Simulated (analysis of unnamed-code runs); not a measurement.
# Levels of V_As(1) in a monolayer of As₂S₃

An As vacancy (V_As(1)) in a single layer of As₂S₃, cut from the P2₁/c crystal, in a cell of 30 atoms before the defect (PBE). Dots mark filled levels, one electron each. The number in brackets tells inequivalent sites apart, in the order of the run's input.

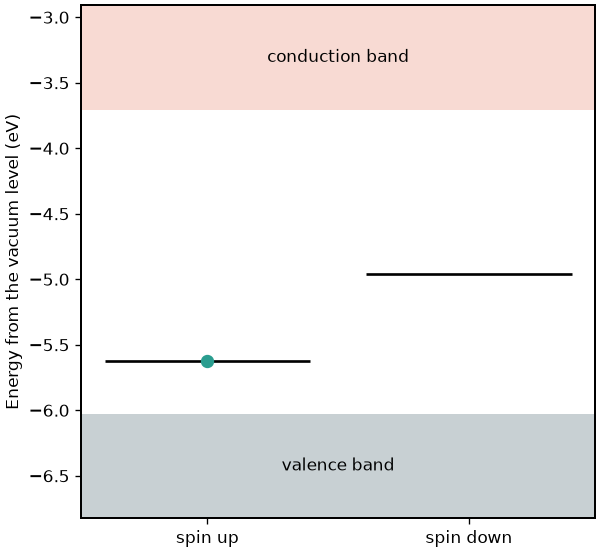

The host's gap runs from 6.02 to 3.71 eV below the vacuum, so it is 2.32 eV wide. PBE makes the gap too small as a rule. More than 0.15 eV from its edges the defect has one filled level, 0.40 eV (spin up) above the valence edge, and one empty one, 1.06 eV (spin down) above the valence edge. With a total moment of 1 μB the two spins have different levels. The neutral defect costs 1.54 eV under As-rich and 1.19 eV under S-rich conditions. The layer was cut from the bulk crystal; whether it can stand alone isn't tested. These are one-particle levels of the neutral defect at the zone centre; they show where charge could go, not at which Fermi level the charge changes.

Unless a measurement is named, the values are calculated.

Wall times in the study that this comes from, which may hold more runs than are used here (cutoff 420 eV), all on 4 threads of Arm Neoverse V2, shared host:

| run | level | formula | atoms | k-mesh | runs | wall time |
| --- | --- | --- | --- | --- | --- | --- |
| cell relaxation | PBE | As2S3 | 10 | 8×3×1 | 1 | 4.8 min |
| SCF | PBE | As2S3 | 30 | 1×1×1 | 1 | 6.7 s |
| relaxation of atoms | PBE | As2S3 | 30 | 1×1×1 | 1 | 31 s |
| SCF and bands | PBE | As2S3 | 10 | 3×1×1 | 1 | 3 min |
| relaxation of atoms | PBE, spin-polarised | As11S18 | 29 | 1×1×1 | 2 | 4.8 to 6.8 min each |
| SCF | PBE, spin-polarised | As11S18 | 29 | 1×1×1 | 2 | 81 to 82 s each |
